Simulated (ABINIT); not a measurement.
Positron calculation, with input and output: InOF$_{2}$ (part 1 of 2)

- system: InOF$_{2}$ (C2, 4 atoms in the cell)
- method: Kohn-Sham DFT of a periodic cell, LDA, JTH PAW LDA v2.0 sp, no spin polarisation (ABINIT 10.8.3)

The structure derives from a Materials Project entry.

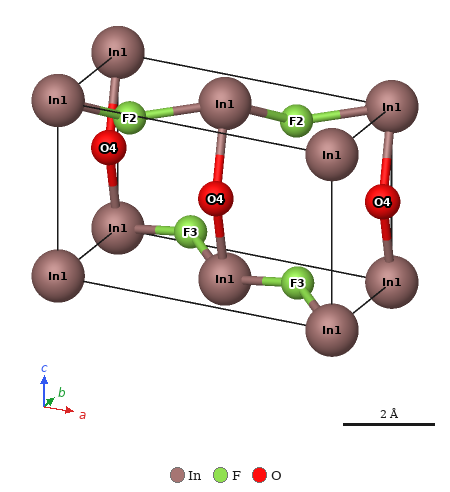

The structure (ball-and-stick view of the cell 2 times as large as that of the calculation, set on its symmetry axes, seen slightly off an axis; atoms are numbered from 1 in the order of the input). An atom can appear more than once, as a periodic image. Near neighbours in the periodic cell (some may lie outside the picture): In has 4 F at 2.13 to 2.17 Å and 2 O at 2.14 Å; F has 2 In at 2.13 to 2.17 Å; O has 2 In at 2.14 Å.

Input file
```
ndtset 2

pp_dirpath "./"
pseudos "In.LDA_PW-JTH_sp.xml, F.LDA_PW-JTH.xml, O.LDA_PW-JTH.xml"

acell 3*1.0
rprim
     5.9707748839    -4.9269260775     0.0000000000
     5.9707748839     4.9269260775     0.0000000000
    -1.0479022690     0.0000000000     7.4244523745
ntypat 3
znucl 49 9 8
natom 4
typat 1 2 2 3
chkprim 0
chksymtnons 0
tolsym 1.0e-6
xred
   0.9941720000   0.0058280000            0.0
   0.8771860000   0.5096000000   0.8757690000
   0.4904000000   0.1228140000   0.1242310000
   0.1472420000   0.8527580000            1/2

ecut 517.016339 eV
pawecutdg 38.0
pawovlp 30

ixc 7

nstep 80

iomode 3
prteig 0
prtebands 0
prtwf 0

kptopt1 1
ngkpt1 5 5 5
nshiftk1 1
shiftk1 0.0 0.0 0.0
nband1 16
occopt1 3
tsmear1 0.05 eV
tolvrs1 1.0e-10
prtden1 1

positron2 1
ixcpositron2 11
getden2 1
kptopt2 0
nkpt2 1
kpt2 0.0 0.0 0.0
nband2 1
occopt2 2
occ2 1.0
posocc2 1.0
toldfe2 1.0e-7
nline2 10
nnsclo2 2
optforces2 0
optstress2 0
prtden2 0
```

Run as:
```bash
abinit run.abi > log 2>&1
```

The program's output
```
.Version 10.8.3 of ABINIT
 DATASET    1 : space group C2 (#  5); Bravais mC (1-face-center monocl.)
================================================================================
 Values of the parameters that define the memory need for DATASET  1.
     intxc =       0    ionmov =       0      iscf =      17    lmnmax =      13
     lnmax =       5     mgfft =      32  mpssoang =       3    mqgrid =    3001
     natom =       4  nloc_mem =       2    nspden =       1   nspinor =       1
    nsppol =       1      nsym =       2    n1xccc =       1    ntypat =       3
    occopt =       3   xclevel =       1
       mpw =        1745          nfft =       30720          nkpt =          39
 PAW method is used; the additional fine FFT grid is defined by:
   mgfftf=        45    nfftf =     91125
================================================================================
================================================================================

 DATASET    2 : space group C2 (#  5); Bravais mC (1-face-center monocl.)
================================================================================
 Values of the parameters that define the memory need for DATASET  2.
     intxc =       0    ionmov =       0      iscf =      17    lmnmax =      13
     lnmax =       5     mgfft =      32  mpssoang =       3    mqgrid =    3001
     natom =       4  nloc_mem =       2    nspden =       1   nspinor =       1
    nsppol =       1      nsym =       2    n1xccc =       1    ntypat =       3
    occopt =       2   xclevel =       1
       mpw =         871          nfft =       30720          nkpt =           1
 PAW method is used; the additional fine FFT grid is defined by:
   mgfftf=        45    nfftf =     91125
================================================================================
================================================================================

--------------------------------------------------------------------------------
------------- Echo of variables that govern the present computation ------------
--------------------------------------------------------------------------------
 -outvars: echo values of preprocessed input variables --------
            acell      1.0000000000E+00  1.0000000000E+00  1.0000000000E+00 Bohr
              amu      1.14820000E+02  1.89984032E+01  1.59994000E+01
          chkprim           0
      chksymtnons           0
             ecut      1.90000000E+01 Hartree
           getden1          0
           getden2          1
              ixc           7
      ixcpositron1          1
      ixcpositron2         11
           jdtset        1    2
           kptopt1          1
           kptopt2          0
         kptrlatt        5    0    0      0    5    0      0    0    5
          kptrlen1     3.74901961E+01
          kptrlen2     3.00000000E+01
            natom           4
            nband1         16
            nband2          1
           ndtset           2
            ngfft          32      32      30
          ngfftdg          45      45      45
             nkpt1         39
             nkpt2          1
            nline1          4
            nline2         10
           nnsclo1          0
           nnsclo2          2
            nstep          80
             nsym           2
           ntypat           3
           occopt1          3
           occopt2          2
        optforces1          2
        optforces2          0
        optstress1          1
        optstress2          0
        pawecutdg      3.80000000E+01 Hartree
          pawovlp      3.0000000000E+01
         positron1          0
         positron2          1
           prtden1          1
           prtden2          0
        prtebands           0
           prteig           0
            prtwf           0
            rprim      5.9707748839E+00 -4.9269260775E+00  0.0000000000E+00
                       5.9707748839E+00  4.9269260775E+00  0.0000000000E+00
                      -1.0479022690E+00  0.0000000000E+00  7.4244523745E+00
           shiftk1     0.00000000E+00  0.00000000E+00  0.00000000E+00
           shiftk2     5.00000000E-01  5.00000000E-01  5.00000000E-01
          spgroup           5
           toldfe1     0.00000000E+00 Hartree
           toldfe2     1.00000000E-07 Hartree
           tolsym      1.00000000E-06
           tolvrs1     1.00000000E-10
           tolvrs2     0.00000000E+00
           tsmear1     1.83746611E-03 Hartree
           tsmear2     1.00000000E-02 Hartree
            typat      1  2  2  3
           useylm           1
           xangst      3.1595979978E+00 -2.5768272769E+00  0.0000000000E+00
                       3.8960495889E+00 -9.5837646752E-01  3.4407659091E+00
                       1.8686204072E+00 -9.5837646752E-01  4.8808508825E-01
                       2.8823349980E+00  1.8394333077E+00  1.9644254987E+00
            xcart      5.9707748839E+00 -4.8694978271E+00  0.0000000000E+00
                       7.3624666959E+00 -1.8110690491E+00  6.5021052316E+00
                       3.5311808029E+00 -1.8110690491E+00  9.2234714294E-01
                       5.4468237494E+00  3.4760251785E+00  3.7122261873E+00
             xred      9.9417200000E-01  5.8280000000E-03  0.0000000000E+00
                       8.7718600000E-01  5.0960000000E-01  8.7576900000E-01
                       4.9040000000E-01  1.2281400000E-01  1.2423100000E-01
                       1.4724200000E-01  8.5275800000E-01  5.0000000000E-01
            znucl       49.00000    9.00000    8.00000

================================================================================

 chkinp: Checking input parameters for consistency, jdtset=   1.

 chkinp: Checking input parameters for consistency, jdtset=   2.

================================================================================
== DATASET  1 ==================================================================

--- !DatasetInfo
iteration_state: {dtset: 1, }
dimensions: {natom: 4, nkpt: 39, mband: 16, nsppol: 1, nspinor: 1, nspden: 1, mpw: 1745, }
cutoff_energies: {ecut:  19.0, pawecutdg:  38.0, }
electrons: {nelect:   2.30000000E+01, charge:   0.00000000E+00, occopt:   3.00000000E+00, tsmear:   1.83746611E-03, }
meta: {optdriver: 0, ionmov: 0, optcell: 0, iscf: 17, paral_kgb: 0, }
...

 Exchange-correlation functional for the present dataset will be:
  LDA: Perdew-Wang 92 LSD fit to Ceperley-Alder data - ixc=7
  J.P.Perdew and Y.Wang, PRB 45, 13244 (1992)

 Real(R)+Recip(G) space primitive vectors, cartesian coordinates (Bohr,Bohr^-1):
 R(1)=  5.9707749 -4.9269261  0.0000000  G(1)=  0.0837412 -0.1014832  0.0118194
 R(2)=  5.9707749  4.9269261  0.0000000  G(2)=  0.0837412  0.1014832  0.0118194
 R(3)= -1.0479023  0.0000000  7.4244524  G(3)=  0.0000000  0.0000000  0.1346901
 Unit cell volume ucvol=  4.3681864E+02 bohr^3
 Angles (23,13,12)=  9.61882515E+01  9.61882515E+01  7.90571014E+01 degrees

 Coarse grid specifications (used for wave-functions):

 getcut: wavevector=  0.0000  0.0000  0.0000  ngfft=  32  32  30
         ecut(hartree)=     19.000   => boxcut(ratio)=   2.03986

 Fine grid specifications (used for densities):

 getcut: wavevector=  0.0000  0.0000  0.0000  ngfft=  45  45  45
         ecut(hartree)=     38.000   => boxcut(ratio)=   2.04855

--- Pseudopotential description ------------------------------------------------
- pspini: atom type   1  psp file is ./In.LDA_PW-JTH_sp.xml
 Pseudopotential format is: paw10
 basis_size (lnmax)=  5 (lmn_size= 13), orbitals=   0   0   1   1   2
 Spheres core radius: rc_sph= 2.90115454
 Shapefunction is SIN type: shapef(r)=[sin(pi*r/rshp)/(pi*r/rshp)]**2
 Radius for shape functions =  2.20905649
 Compensation charge density is not taken into account in XC energy/potential

- pspini: atom type   2  psp file is ./F.LDA_PW-JTH.xml
 Pseudopotential format is: paw10
 basis_size (lnmax)=  4 (lmn_size=  8), orbitals=   0   0   1   1
 Spheres core radius: rc_sph= 1.40288605
 Shapefunction is SIN type: shapef(r)=[sin(pi*r/rshp)/(pi*r/rshp)]**2
 Radius for shape functions =  1.20455331
 Compensation charge density is not taken into account in XC energy/potential

- pspini: atom type   3  psp file is ./O.LDA_PW-JTH.xml
 Pseudopotential format is: paw10
 basis_size (lnmax)=  4 (lmn_size=  8), orbitals=   0   0   1   1
 Spheres core radius: rc_sph= 1.41465230
 Shapefunction is SIN type: shapef(r)=[sin(pi*r/rshp)/(pi*r/rshp)]**2
 Radius for shape functions =  1.20231231
 Compensation charge density is not taken into account in XC energy/potential

   9.86058713E+02                                ecore*ucvol(ha*bohr**3)
--------------------------------------------------------------------------------

================================================================================

--- !BeginCycle
iteration_state: {dtset: 1, }
solver: {iscf: 17, nstep: 80, nline: 4, wfoptalg: 10, }
tolerances: {tolvrs: 1.00E-10, }
...

     iter   Etot(hartree)      deltaE(h)  residm     nres2
 ETOT  1  -66.831564334636    -6.683E+01 3.277E-01 1.326E+01
 ETOT  2  -66.975223438516    -1.437E-01 1.444E-02 4.621E+00
 ETOT  3  -66.967776548137     7.447E-03 3.786E-03 3.905E-01
 ETOT  4  -66.966783110321     9.934E-04 9.945E-03 2.989E-01
 ETOT  5  -66.966182591876     6.005E-04 2.683E-03 7.013E-02
 ETOT  6  -66.966043719168     1.389E-04 4.039E-04 5.840E-03
 ETOT  7  -66.966026456446     1.726E-05 5.830E-05 1.858E-03
 ETOT  8  -66.966022567856     3.889E-06 1.909E-04 7.549E-05
 ETOT  9  -66.966022584005    -1.615E-08 2.480E-05 1.428E-05
 ETOT 10  -66.966022647851    -6.385E-08 7.356E-05 1.481E-06
 ETOT 11  -66.966022657632    -9.781E-09 9.476E-06 1.357E-07
 ETOT 12  -66.966022658431    -7.985E-10 2.813E-05 1.828E-08
 ETOT 13  -66.966022658445    -1.474E-11 3.564E-06 2.637E-09
 ETOT 14  -66.966022658447    -1.734E-12 1.098E-05 1.461E-10
 ETOT 15  -66.966022658447    -1.279E-13 2.088E-06 1.790E-11

 At SCF step   15       nres2   =  1.79E-11 < tolvrs=  1.00E-10 =>converged.

 Cartesian components of stress tensor (hartree/bohr^3)
  sigma(1 1)=  2.08729181E-04  sigma(3 2)=  0.00000000E+00
  sigma(2 2)=  1.71850981E-04  sigma(3 1)= -1.64952001E-05
  sigma(3 3)=  2.32760608E-04  sigma(2 1)=  0.00000000E+00

--- !ResultsGS
iteration_state: {dtset: 1, }
comment   : Summary of ground state results
lattice_vectors:
- [  5.9707749,  -4.9269261,   0.0000000, ]
- [  5.9707749,   4.9269261,   0.0000000, ]
- [ -1.0479023,   0.0000000,   7.4244524, ]
lattice_lengths: [   7.74111,    7.74111,    7.49804, ]
lattice_angles: [ 96.188,  96.188,  79.057, ] # degrees, (23, 13, 12)
lattice_volume:   4.3681864E+02
convergence: {deltae: -1.279E-13, res2:  1.790E-11, residm:  2.088E-06, diffor: null, }
etotal    :  -6.69660227E+01
entropy   :   0.00000000E+00
fermie    :  -1.26576493E-01
cartesian_stress_tensor: # hartree/bohr^3
- [  2.08729181E-04,   0.00000000E+00,  -1.64952001E-05, ]
- [  0.00000000E+00,   1.71850981E-04,   0.00000000E+00, ]
- [ -1.64952001E-05,   0.00000000E+00,   2.32760608E-04, ]
pressure_GPa:  -6.0150E+00
xred      :
- [  9.9417E-01,   5.8280E-03,   0.0000E+00, In]
- [  8.7719E-01,   5.0960E-01,   8.7577E-01,  F]
- [  4.9040E-01,   1.2281E-01,   1.2423E-01,  F]
- [  1.4724E-01,   8.5276E-01,   5.0000E-01,  O]
cartesian_forces: # hartree/bohr
- [ -9.95902382E-20,  -5.25114503E-03,  -4.40360342E-20, ]
- [  1.50116075E-03,  -3.63923736E-04,   1.72477116E-03, ]
- [ -1.50116075E-03,  -3.63923736E-04,  -1.72477116E-03, ]
- [ -6.79423735E-20,   5.97899250E-03,  -7.02655400E-20, ]
force_length_stats: {min:   2.31533143E-03, max:   5.97899250E-03, mean:   3.96520010E-03, }
...

 Integrated electronic density in atomic spheres:
 ------------------------------------------------
 Atom  Sphere_radius  Integrated_density
    1        2.90115          2.61206512
    2        1.40289          5.61516957
    3        1.40289          5.61516957
    4        1.41465          4.34883523

================================================================================

 ----iterations are completed or convergence reached----

 Mean square residual over all n,k,spin=   55.796E-10; max=  20.878E-07
 reduced coordinates (array xred) for    4 atoms
       0.994172000000      0.005828000000      0.000000000000
       0.877186000000      0.509600000000      0.875769000000
       0.490400000000      0.122814000000      0.124231000000
       0.147242000000      0.852758000000      0.500000000000
 rms dE/dt=  1.7466E-02; max dE/dt=  2.9567E-02; dE/dt below (all hartree)
    1      -0.025762811917      0.025762811917      0.000000000000
    2      -0.010646926800     -0.007279259007     -0.011232411586
    3       0.007279259007      0.010646926800      0.011232411586
    4       0.029567245511     -0.029567245511      0.000000000000
```

The ABINIT run behind this (4 atoms in its input) took 44 s of wall time on one thread of Arm Neoverse V1. The host was shared with other jobs.
